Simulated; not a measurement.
# Li interstitial in Li₂CdCl₄: how the atoms around it move

A Li interstitial in Li₂CdCl₄, a crystal with space group Imma: charge state +1, in a supercell of 57 atoms. The atoms were relaxed with PBEsol.

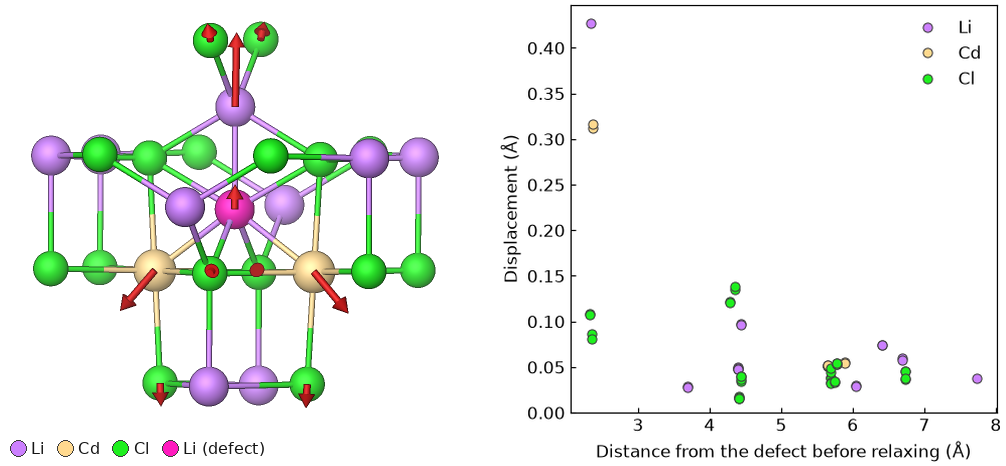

Left: the surroundings of the defect before relaxing, with arrows 4 times as long as the displacements. Right: how far each other atom moves.

The nearest neighbours of the Li atom are four Cl, one Li and two Cd. Some of them move toward it and others away: Cl from 2.33–2.35 Å to 2.21–2.32 Å; Li from 2.33 Å to 2.62 Å; Cd from 2.37 Å to 2.77 Å. Li itself leaves the site's centre by 0.14 Å. The largest displacement of another atom is 0.43 Å; beyond 5.3 Å, half the shortest distance between a defect and its periodic image, no atom moves by more than 0.08 Å.

The run (relaxation of atoms, PBEsol, Li17Cd8Cl32, 57 atoms, charge +1, k-mesh 1×1×1, cutoff 420 eV) took 66 s on 4 threads of Arm Neoverse V2, shared host.
